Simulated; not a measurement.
# TiAl3: convergence and level of theory in optics

Settings are changed, step by step, from a base run on TiAl3.

Calculated with an electronic-structure code; DFT, PBE, plane-wave PAW, default files, scalar-relativistic, independent-particle optical response without local fields.

**1. Starting point**

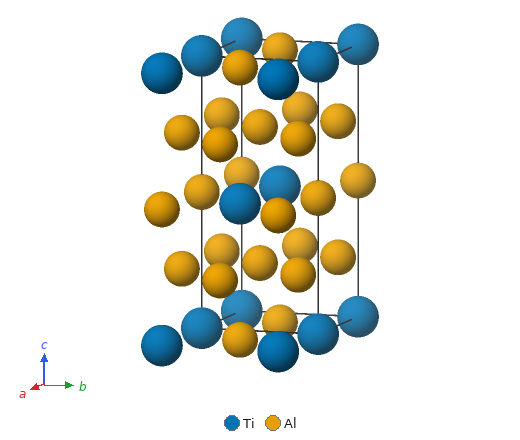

Start, viewed slightly off an axis; titanium blue, aluminium orange. 2×1×1 cells are drawn. This picture shows the conventional cell, with its axes. Some periodic images of atoms are drawn too.

Structure file:

```cif
data_structure
_symmetry_space_group_name_H-M 'I4/mmm'
_symmetry_Int_Tables_number 139
_cell_length_a 3.8222
_cell_length_b 3.8222
_cell_length_c 8.5613
_cell_angle_alpha 90.000
_cell_angle_beta 90.000
_cell_angle_gamma 90.000
_cell_volume 125.08
loop_
_atom_site_label
_atom_site_type_symbol
_atom_site_symmetry_multiplicity
_atom_site_Wyckoff_symbol
_atom_site_fract_x
_atom_site_fract_y
_atom_site_fract_z
_atom_site_occupancy
Ti1 Ti 2 a 0.00000 0.00000 0.00000 1
Al1 Al 4 d 0.50000 0.00000 0.25000 1
Al2 Al 2 b 0.50000 0.50000 0.00000 1
```

**2. Spectrum**

With the density converged, the vertical transitions are summed over the zone.

Input file input.yaml:

```yaml
crystal:
  lattice:
    - [-1.9111067713, 1.9111067713, 4.2806687947]
    - [1.9111067713, -1.9111067713, 4.2806687947]
    - [1.9111067713, 1.9111067713, -4.2806687947]
  atoms:
    - { symbol: Ti, position: [0.0, 0.0, 0.0] }
    - { symbol: Al, position: [0.25, 0.75, 0.5] }
    - { symbol: Al, position: [0.75, 0.25, 0.5] }
    - { symbol: Al, position: [0.5, 0.5, 0.0] }
kpoints:
  mp_grid: { grid: [11, 11, 11] }
scf:
  occupations: { method: fermi_dirac, width: 0.05 }
hamiltonian:
  xc: pbe
  pseudopotentials: { kind: paw }
output:
  optics:
    e_range: [0, 20]
    de: 0.05
    sigma: 0.1
    drude_damping: 0.03
    nscf_kmesh: { grid: [12, 12, 12] }
    bands: { spectra_wanted_up_to: 20 }
```

Run with:

```sh
$ dft run input.yaml --threads 4 --pin off --max-ram 8192MiB --backend cpu --events-out ev --progress --plain --runs-dir out
```

Numbers of over 12 decimals in the logs are rounded to 6 here.

The program printed:

```text
[...]
Crystal: 4 atoms, lattice volume = 62.538 Å³
Basis set: ecut = 420 eV, 1203 PW (Γ)
Bands: 15, of which v1, the nominal top of the filled ones, is band 11 counted from 1 (10 counted from 0)
[...]
Space group: I4/mmm (ITA 139), of the structure as read, at distance tolerance 4.0e-5 Å
k-points: 126 of 1331
[...]
SCF 1 converged in 8 iterations: F = -4113.761381 eV  dr2 = 6.68e-13
[...]
SCF converged after 8 iterations
Free energy (F): -4113.761381 eV
[...]
Fermi energy:    9.722543 eV
[...]
(head of the table of spectra)
# intraband_term = drude
# n_periodic_directions = 3
# eps1_interband_at_0(xx yy zz xy xz yz) = 70.374614 70.374614 84.115322 -0.000000 -0.000000 0.000000
# eps1_interband_at_0_completed(xx yy zz) = 70.395840 70.395840 84.136823
# k_sum = mesh_cells
# eps2_relative_error = 0.0021
# drude_weight_relative_error = 0.0066
# eps1_interband_at_0_relative_error = 0.0074
# f_sum_interband_n_eff(xx yy zz) = 14.908620 14.908620 15.002522
# f_sum_interband_n_eff_momentum_only(xx yy zz) = 12.911824 12.911824 13.070346
# fermi_ev = 9.711179
# fermi_mp_grid = 12 12 12
# fermi_mp_shift = 0 0 0
# occupation_method = fermi_dirac
# smearing_width_ev = 5e-2
# drude_damping_ev = 3e-2
# drude_plasma_energy_squared_ev2(xx yy zz xy xz yz) = 18.836336 18.836336 15.940689 0.000000 -0.000000 0.000000
# drude_plasma_energy_ev(xx yy zz) = 4.340085 4.340085 3.992579
# f_sum_intraband_n_eff(xx yy zz) = 0.854325 0.854325 0.722993
# f_sum_n_eff(xx yy zz) = 15.762946 15.762946 15.725515 of n_electrons = 21.000000
```

Elapsed: 22 s, on 4 threads of Intel Xeon Platinum 8488C (Sapphire Rapids), shared host; peak memory 1.9 GiB.

Numbers from this step:

```
main peak of the optical conductivity above 1 eV, first axis : 4.393 eV
centre of weight of the strongest loss peak in the window    : 16.00 eV
Drude plasma energy, first axis                              : 4.340 eV
bands summed                                                 : 43
spectra valid up to                                          : 24.73 eV
program's estimate of the k-sum error in Im epsilon          : 0.21 %
electrons in the f-sum                                       : 15.76
```

The Im ε has structure finer than the step of the table below, so its rows give means over 1 eV, whole bins alone (the curve runs from 0.3 to 20 eV). Peaks (eV: height): E ∥ x or y 2.2: 34.0, 3.1: 28.1, 4.4: 25.6; E ∥ z 1.6: 35.3, 4.6: 31.4.

Im ε against photon energy; means over each step:

```
photon energy (eV)  E ∥ x or y   E ∥ z
                 1        21.0    18.6
                 2        24.4    30.6
                 3        24.4    19.4
                 4        21.7    19.8
                 5        14.0    19.5
                 6        5.09    5.46
                 7        2.23    1.73
                 8        1.17   0.980
                 9       0.737   0.622
                10       0.462   0.396
                11       0.280   0.297
                12       0.213   0.221
                13       0.160   0.150
                14       0.126   0.134
                15       0.118   0.109
                16       0.113  0.0879
                17      0.0965  0.0693
                18      0.0877  0.0644
                19      0.0796  0.0529
```

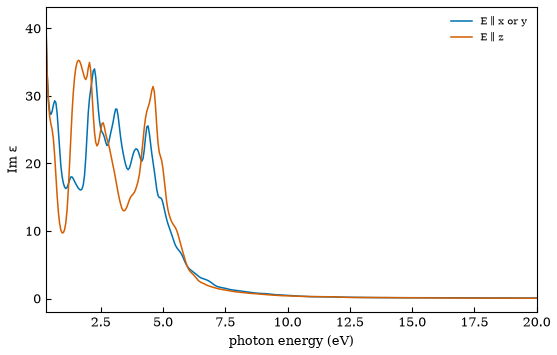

Im ε, plotted against photon energy.

**3. Functional LDA**

The cell stays as it is, so only the potential changes with the functional.

This step: DFT, LDA, plane-wave PAW, default files, scalar-relativistic, independent-particle optical response without local fields.

Edit input.yaml of step 2 so:

```diff
@@ -15,3 +15,3 @@
 hamiltonian:
-  xc: pbe
+  xc: lda
   pseudopotentials: { kind: paw }
```

The program printed:

```text
[...]
Crystal: 4 atoms, lattice volume = 62.538 Å³
Basis set: ecut = 420 eV, 1203 PW (Γ)
Bands: 15, of which v1, the nominal top of the filled ones, is band 11 counted from 1 (10 counted from 0)
[...]
k-points: 126 of 1331
[...]
SCF 1 converged in 8 iterations: F = -3990.590029 eV  dr2 = 6.52e-12
[...]
SCF converged after 8 iterations
Free energy (F): -3990.590029 eV
[...]
Fermi energy:    9.468435 eV
[...]
(head of the table of spectra)
# intraband_term = drude
# n_periodic_directions = 3
[...]
# eps1_interband_at_0_completed(xx yy zz) = 71.031659 71.031659 85.596534
# k_sum = mesh_cells
# eps2_relative_error = 0.0021
# drude_weight_relative_error = 0.0063
# eps1_interband_at_0_relative_error = 0.0077
# f_sum_interband_n_eff(xx yy zz) = 14.859987 14.859987 14.941754
# f_sum_interband_n_eff_momentum_only(xx yy zz) = 12.937869 12.937869 13.090497
# fermi_ev = 9.458082
# fermi_mp_grid = 12 12 12
# fermi_mp_shift = 0 0 0
# occupation_method = fermi_dirac
# smearing_width_ev = 5e-2
# drude_damping_ev = 3e-2
[...]
# drude_plasma_energy_ev(xx yy zz) = 4.298691 4.298691 3.960663
# f_sum_intraband_n_eff(xx yy zz) = 0.838107 0.838107 0.711480
# f_sum_n_eff(xx yy zz) = 15.698094 15.698094 15.653234 of n_electrons = 21.000000
```

The job ended after 23 s (4 threads; peak memory 1.9 GiB).

Read-outs, printed or worked out from the files:

- main peak of the optical conductivity above 1 eV, first axis: 4.344 eV
- centre of weight of the strongest loss peak in the window: 15.95 eV
- Drude plasma energy, first axis: 4.299 eV
- spectra valid up to: 24.58 eV
- electrons in the f-sum: 15.70

The Im ε, E ∥ x or y has structure finer than the step of the table below, so its rows give means over 2 eV, whole bins alone (the curve runs from 0.3 to 20 eV). Peaks (eV: height): base run 2.2: 34.0, 3.1: 28.1, 4.4: 25.6; functional LDA 2.2: 34.0, 3.1: 27.9, 4.3: 26.0.

The runs together, line E ∥ x or y. Table of Im ε, E ∥ x or y by photon energy; means over each step:

```
photon energy (eV)  base run  functional LDA
                 2      22.5            22.7
                 4      21.3            21.7
                 6      5.89            5.60
                 8      1.23            1.19
                10     0.473           0.454
                12     0.214           0.208
                14     0.130           0.128
                16     0.110           0.110
                18    0.0881          0.0869
```

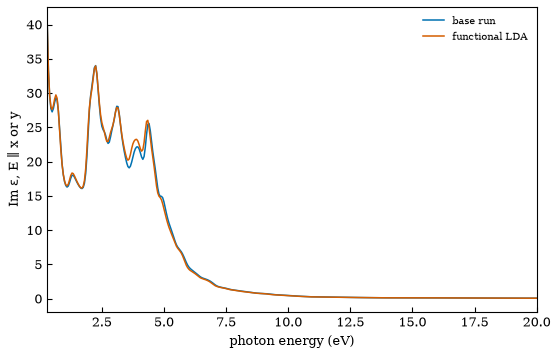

Im ε, E ∥ x or y against photon energy.

The conductivity's main peak above 1 eV goes from 4.39 to 4.34 eV, the Drude plasma energy along the first axis goes from 4.34 to 4.30 eV and the centre of weight of the strongest loss peak goes from 16.0 to 15.9 eV, at about the same cost.

**4. Functional r2SCAN**

The geometry of step 2 again, with the functional and the cutoff changed.

One rung up from the GGA: a meta-GGA.

This step: DFT, r2SCAN, plane-wave PAW, default files, scalar-relativistic, independent-particle optical response without local fields.

Edit input.yaml of step 3 so:

```diff
@@ -15,3 +15,3 @@
 hamiltonian:
-  xc: lda
+  xc: r2scan
   pseudopotentials: { kind: paw }
```

Total energies of two functionals don't compare. The cutoff isn't typed and follows the default for these files.

The program printed:

```text
[...]
Crystal: 4 atoms, lattice volume = 62.538 Å³
Basis set: ecut = 500 eV, 1555 PW (Γ), exchange–correlation on 160×160×160 points (64 copies of the dense FFT grid, shifted against one another)
Bands: 15, of which v1, the nominal top of the filled ones, is band 11 counted from 1 (10 counted from 0)
[...]
k-points: 126 of 1331
[...]
SCF 1 converged in 10 iterations: F = -4127.351145 eV  dr2 = 5.15e-13
[...]
SCF converged after 10 iterations
Free energy (F): -4127.351145 eV
[...]
Fermi energy:    9.730223 eV
[...]
(head of the table of spectra)
# intraband_term = drude
# n_periodic_directions = 3
[...]
# eps1_interband_at_0_completed(xx yy zz) = 65.082836 65.082836 80.053156
# k_sum = mesh_cells
# eps2_relative_error = 0.0023
# drude_weight_relative_error = 0.0087
# eps1_interband_at_0_relative_error = 0.0079
# f_sum_interband_n_eff(xx yy zz) = 15.757646 15.757646 15.881483
# f_sum_interband_n_eff_momentum_only(xx yy zz) = 12.248645 12.248645 12.408416
# fermi_ev = 9.715729
# fermi_mp_grid = 12 12 12
# fermi_mp_shift = 0 0 0
# occupation_method = fermi_dirac
# smearing_width_ev = 5e-2
# drude_damping_ev = 3e-2
[...]
# drude_plasma_energy_ev(xx yy zz) = 4.530390 4.530390 4.145711
# f_sum_intraband_n_eff(xx yy zz) = 0.930890 0.930890 0.779516
# f_sum_n_eff(xx yy zz) = 16.688535 16.688535 16.660999 of n_electrons = 21.000000
```

It took 44 s on 4 threads; peak memory 2.2 GiB; 2.9 min of CPU time.

This step gave:

| Item | Value |
| --- | --- |
| main peak of the optical conductivity above 1 eV, first axis | 4.762 eV |
| centre of weight of the strongest loss peak in the window | 16.57 eV |
| Drude plasma energy, first axis | 4.530 eV |
| spectra valid up to | 26.26 eV |
| program's estimate of the k-sum error in Im epsilon | 0.23 % |
| electrons in the f-sum | 16.69 |

The Im ε, E ∥ x or y has structure finer than the step of the table below, so its rows give means over 2 eV, whole bins alone (the curve runs from 0.3 to 20 eV). Peaks (eV: height): base run 2.2: 34.0, 3.1: 28.1, 4.4: 25.6; functional r2SCAN 2.4: 32.4, 3.3: 26.8, 4.8: 22.5.

The runs together, line E ∥ x or y. Im ε, E ∥ x or y against photon energy; means over each step:

```
photon energy (eV)  base run  functional r2SCAN
                 2      22.5               20.4
                 4      21.3               19.9
                 6      5.89               8.30
                 8      1.23               1.66
                10     0.473              0.624
                12     0.214              0.271
                14     0.130              0.156
                16     0.110              0.118
                18    0.0881             0.0981
```

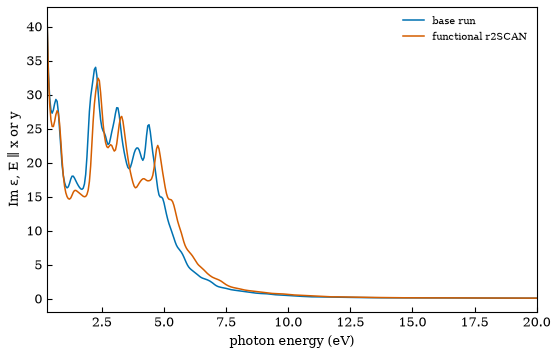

Im ε, E ∥ x or y, plotted against photon energy.

The conductivity's main peak above 1 eV goes from 4.39 to 4.76 eV, the Drude plasma energy along the first axis goes from 4.34 to 4.53 eV and the centre of weight of the strongest loss peak goes from 16.0 to 16.6 eV, at 2.0 times the base run's time.

**5. Cost and result**

Times are for 4 threads of Intel Xeon Platinum 8488C (Sapphire Rapids), shared host. The runs compared:

```
no.                run  Drude plasma energy, first axis (eV)  main peak of the optical conductivity above 1 eV, first axis (eV)  centre of weight of the strongest loss peak in the window (eV)  time  memory (GiB)
  1           spectrum                                 4.340                                                              4.393                                                           16.00  22 s           1.9
  2     functional LDA                                 4.299                                                              4.344                                                           15.95  23 s           1.9
  3  functional r2SCAN                                 4.530                                                              4.762                                                           16.57  44 s           2.2
```

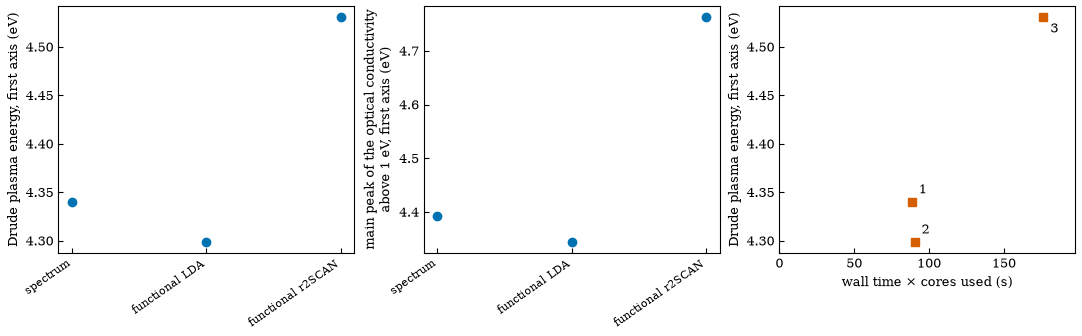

The series as plots; the last panel sets the first result against cost, with the runs numbered as in the table.

**6. Results**

```json
{"main peak of the optical conductivity above 1 eV, first axis": "4.39 eV", "Drude plasma energy, first axis": "4.34 eV", "centre of weight of the strongest loss peak in the window, first axis": "16.0 eV"}
```

In words: The Drude plasma energy along the first axis moves most in “functional r2SCAN” (+4 %). It changes by under 1 % in “functional LDA”. Along x the bare Drude plasma energy is 4.3 eV; Re ε first rises through zero at 0.96 eV, far lower, because interband transitions screen the carriers. Im ε is 18 there, so the loss peak at that energy is weak. Across the runs of step 5 the Drude plasma energy, first axis runs from 4.30 eV (functional LDA) to 4.53 eV (functional r2SCAN), while the wall time spans a factor of 2.0. In the base run ε includes the program's bounded estimate of what the bands above those summed add. The carriers' damping of 0.03 eV is typed, not computed; at 0.8 eV the carriers give 4 % of Im ε along the first axis; the rest comes from the sum over bands, which at low energy also holds close bands and the noise of the mesh. The Fermi-Dirac width of 0.05 eV acts as an electron temperature of 580 K in the carriers' term.

[Logs are printed without paths, hosts, clocks, repeated set-up lines and the standing remarks that a program may print on its own settings, such as how far it seeks lower states.]

[Hosts, paths, dates, database ids (printed as entryN), source tags and the programs' standing remarks are cut or masked in the printed files.]
